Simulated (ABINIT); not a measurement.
# How the form of the self-energy moves the gap of SiC (P6_3mc)

Wanted: the gap of SiC (P6_3mc) under several approximations, with cost.

Main program and level: ABINIT 10.8.3; PBE and many-body steps on it, plane waves.

**The experiments to reproduce.**

- Gap 3.33 eV: band gap at cryogenic temperature; bulk crystal (literature value) (quoted in “Silicon carbide diodes for neutron detection”, 2020, arxiv:2009.14696).

Most raw output is cut from this account.

## Step 1: Starting point

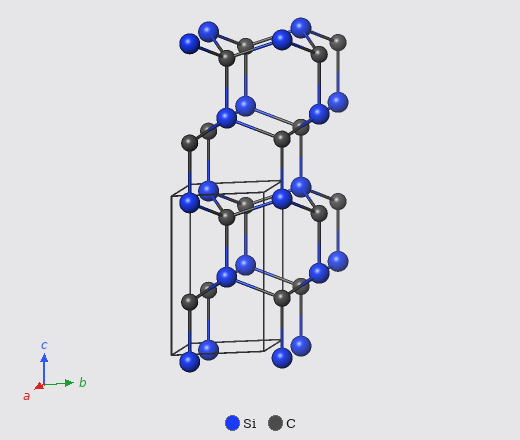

The cell as given, slightly off an axis (silicon blue, carbon dark grey). 2×2×2 cells are drawn. Some periodic images of atoms are drawn too.

The cell and positions are those that the Materials Project relaxed with its own functionals (PBE, PBE+U or r2SCAN), kept fixed.

## Step 2: Empty states on the mesh, 6×6×4 mesh, 188 bands

This step: ABINIT 10.8.3; DFT, PBE, plane waves, norm-conserving pseudopotentials.

The sums over transitions need many empty states on a uniform mesh; this step solves for them.

run.abi reads:

```
acell 3*1.0 Angstrom
rprim 
  3.073513928196 0.000000000001 0.000000000000
  -1.536756964099 2.661741140703 0.000000000000
  0.000000000000 0.000000000000 5.045247710000
ntypat 2
znucl 14 6
natom 4
typat 1 1 2 2
xred 
  0.333333333333 0.666666666667 0.499602400000
  0.666666666667 0.333333333333 0.999602400000
  0.333333333333 0.666666666667 0.875397600000
  0.666666666667 0.333333333333 0.375397600000
pp_dirpath "pseudos"
pseudos "Si.upf, C.upf"
ecut 37
ngkpt 6 6 4
nshiftk 1
shiftk 0 0 0
kptopt 1
chksymbreak 0
irdden 1
istwfk *1
nband 188
prtvol 0
optdriver 6
gwr_task "HDIAGO"
paral_kgb 0
occopt 1
indata_prefix "in"
outdata_prefix "out"
tmpdata_prefix "tmp"
```

Started as:

```bash
OMP_NUM_THREADS=1 mpirun -n 8 abinit run.abi > log
```

It took 51 s on 8 MPI ranks of Arm Neoverse V2, shared host; peak memory 4.3 GiB.

Numbers from this step:

```
gap                                                           : 2.275 eV
k of the valence top                                          : 0, 0, 0
k of the conduction bottom                                    : 0.3333, 0.3333, 0
least direct gap                                              : 3.985 eV
k points computed                                             : 21
lowest point of the top converged band, above the valence top : 131.3251 eV
```

On this mesh the gap is 2.275 eV.

The density comes from a self-consistent run that is not shown.

## Step 3: Screening, 6×6×4 mesh, 180 bands, screening to 228.6 eV

The RPA dielectric matrix is built and inverted for each q.

This step: RPA screening on PBE, plane waves, norm-conserving pseudopotentials.

Changes to run.abi since step 2:

```diff
@@ -22,10 +22,11 @@
 chksymbreak 0
-irdden 1
 istwfk *1
-nband 188
-prtvol 0
-optdriver 6
-gwr_task "HDIAGO"
-paral_kgb 0
 occopt 1
+irdwfk 1
+optdriver 3
+nband 180
+ecuteps 8.4
+inclvkb 2
+awtr 1
+symchi 1
 indata_prefix "in"
```

Wall time 2.1 min (8 MPI ranks); peak memory 2.8 GiB.

Numbers from this step:

```
ε∞ with local fields, on this mesh, along the program's q direction : 6.855
the same without local fields                                       : 7.508
plasma frequency                                                    : 23.12 eV
plane waves in the screening matrix                                 : 313
```

Local fields lower ε∞ by 9 %.

## Step 4: G0W0, Godby-Needs plasmon pole

The self-energy is evaluated for the states that the input lists, and the levels follow from it, in one-shot runs by the linearised quasiparticle equation.

This step: G0W0 on PBE, plane waves, norm-conserving pseudopotentials.

Changes to run.abi since step 3:

```diff
@@ -25,8 +25,19 @@
 irdwfk 1
-optdriver 3
+optdriver 4
 nband 180
+gwcalctyp 0
+ecutsigx 37
+symsigma 1
+nkptgw 3
+kptgw 
+  0.0000000000 0.0000000000 0.0000000000
+  0.3333333333 0.3333333333 0.0000000000
+  0.5000000000 0.0000000000 0.0000000000
+bdgw 
+  7 10
+  6 10
+  7 10
 ecuteps 8.4
-inclvkb 2
-awtr 1
-symchi 1
+irdscr 1
+ppmodel 1
 indata_prefix "in"
```

Elapsed: 36 s, on 8 MPI ranks; peak memory 3.1 GiB; 4.8 min of CPU time.

This step gave:

| Quantity | Value |
| --- | --- |
| G0W0 gap on the points computed | 2.981 eV |
| starting gap on the mesh | 2.275 eV |
| k of the valence top | 0, 0, 0 |
| k of the conduction bottom | 0.3333, 0.3333, 0 |
| Z at the valence top | 0.792 |
| Z at the conduction bottom | 0.824 |
| least direct G0W0 gap on the computed points | 4.902 eV |

The gap on the mesh goes from 2.28 eV to 2.98 eV, a correction of +0.71 eV.

## Step 5: G0W0, Hybertsen-Louie plasmon pole

Changes to run.abi since step 4:

```diff
@@ -41,3 +41,3 @@
 irdscr 1
-ppmodel 1
+ppmodel 2
 indata_prefix "in"
```

Wall time 35 s (8 MPI ranks); peak memory 2.9 GiB; 4.6 min of CPU time.

This step gave:

| Quantity | Value |
| --- | --- |
| G0W0 gap on the points computed | 3.114 eV |
| starting gap on the mesh | 2.275 eV |
| k of the valence top | 0, 0, 0 |
| k of the conduction bottom | 0.3333, 0.3333, 0 |
| Z at the valence top | 0.816 |
| Z at the conduction bottom | 0.842 |
| least direct G0W0 gap on the computed points | 5.032 eV |

Against G0W0 in ABINIT (6×6×4 mesh, 180 bands, screening to 228.6 eV, Godby-Needs plasmon pole), the gap moves by +0.133 eV.

## Step 6: G0W0, von der Linden-Horsch plasmon pole

Changes to run.abi since step 5:

```diff
@@ -41,3 +41,3 @@
 irdscr 1
-ppmodel 2
+ppmodel 3
 indata_prefix "in"
```

The job ended after 15 s (8 MPI ranks; peak memory 2.7 GiB).

This step gave:

| Quantity | Value |
| --- | --- |
| G0W0 gap on the points computed | 2.942 eV |
| starting gap on the mesh | 2.275 eV |
| k of the valence top | 0, 0, 0 |
| k of the conduction bottom | 0.3333, 0.3333, 0 |
| least direct G0W0 gap on the computed points | 4.894 eV |

Against G0W0 in ABINIT (6×6×4 mesh, 180 bands, screening to 228.6 eV, Godby-Needs plasmon pole), the gap moves by −0.039 eV.

## Step 7: G0W0, Engel-Farid plasmon pole

Changes to run.abi since step 6:

```diff
@@ -41,3 +41,3 @@
 irdscr 1
-ppmodel 3
+ppmodel 4
 indata_prefix "in"
```

It took 15 s on 8 MPI ranks; peak memory 2.7 GiB; 2 min of CPU time.

Numbers from this step:

```
G0W0 gap on the points computed              : 3.117 eV
starting gap on the mesh                     : 2.275 eV
k of the valence top                         : 0, 0, 0
k of the conduction bottom                   : 0.3333, 0.3333, 0
least direct G0W0 gap on the computed points : 5.023 eV
```

Against G0W0 in ABINIT (6×6×4 mesh, 180 bands, screening to 228.6 eV, Godby-Needs plasmon pole), the gap moves by +0.136 eV.

## Step 8: Side by side

Times are wall times on 8 MPI ranks of Arm Neoverse V2, shared host, good to a factor of about two. A run's time includes the screening step that it read.

```csv
run,mesh,bands,screening cutoff (eV),DFT gap (eV),gap on the mesh (eV),direct (eV),ε∞ used,time
"G0W0, Godby-Needs plasmon pole",6×6×4,180,228.6,2.275,2.981,4.902,6.85,2.7 min
"G0W0, Hybertsen-Louie plasmon pole",6×6×4,180,228.6,2.275,3.114,5.032,6.85,2.7 min
"G0W0, von der Linden-Horsch plasmon pole",6×6×4,180,228.6,2.275,2.942,4.894,6.85,2.4 min
"G0W0, Engel-Farid plasmon pole",6×6×4,180,228.6,2.275,3.117,5.023,6.85,2.4 min
```

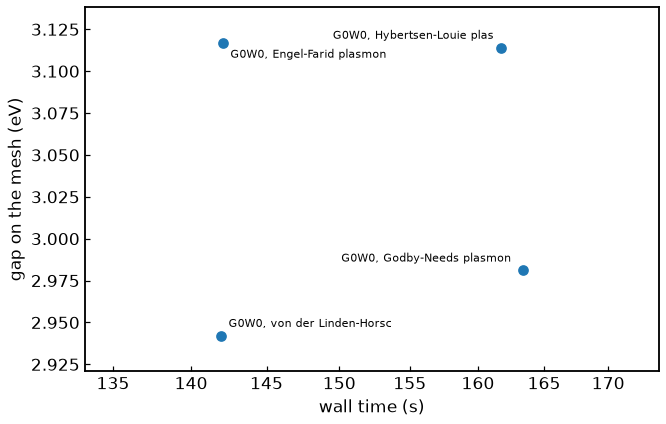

Result against wall time.

## Step 9: Results

| Property | Result |
| --- | --- |
| G0W0, Godby-Needs plasmon pole | 2.981 eV |
| G0W0, Hybertsen-Louie plasmon pole | 3.114 eV |
| G0W0, von der Linden-Horsch plasmon pole | 2.942 eV |
| G0W0, Engel-Farid plasmon pole | 3.117 eV |
| known limits | not at the basis limit |

**Reading.** G0W0, Hybertsen-Louie plasmon pole: +0.133 eV against G0W0, Godby-Needs plasmon pole. G0W0, von der Linden-Horsch plasmon pole: −0.039 eV against G0W0, Godby-Needs plasmon pole. G0W0, Engel-Farid plasmon pole: +0.136 eV against G0W0, Godby-Needs plasmon pole. Against experiment, by G0W0, Godby-Needs plasmon pole: the gap of 2.98 eV lies −0.35 eV from the measured 3.33 eV (kind not stated, quoted 2020). These are gaps on the mesh, at modest bands and cutoff. The calculation has static nuclei and no excitons; a measured gap holds zero-point and thermal motion, which mostly lowers it. Bands and cutoff are finite, so the gap is not at the basis limit. The miss can reach some tenths of an eV and take either sign; the mesh is an error of its own. In the G0W0 runs levels were corrected at 3 k points alone, so a gap called «on the mesh» is the least over those, and an edge elsewhere would be missed.

[Paths, hosts, dates, memory and timing lines, banners, echoed tables and standing remarks are left out of the program output.]

[Logs are printed without paths, hosts, clocks, repeated set-up lines and the standing remarks that a program may print on its own settings, such as how far it seeks lower states.]

[Runs of the session that timed out or met a known fault of the program may be left out.]

[Hosts, paths, dates, database ids (printed as entryN), source tags and the programs' standing remarks are cut or masked in the printed files.]

[G0W0 gaps are taken among the corrected bands and points alone; a level outside them can change the order at an edge.]

[Where the unnamed code stands beside ABINIT at settings called matched, ABINIT's density can come from a denser mesh and the files from another edition; pairs whose starting gaps differed by over 0.03 eV were left out, so agreement reads better than it is.]
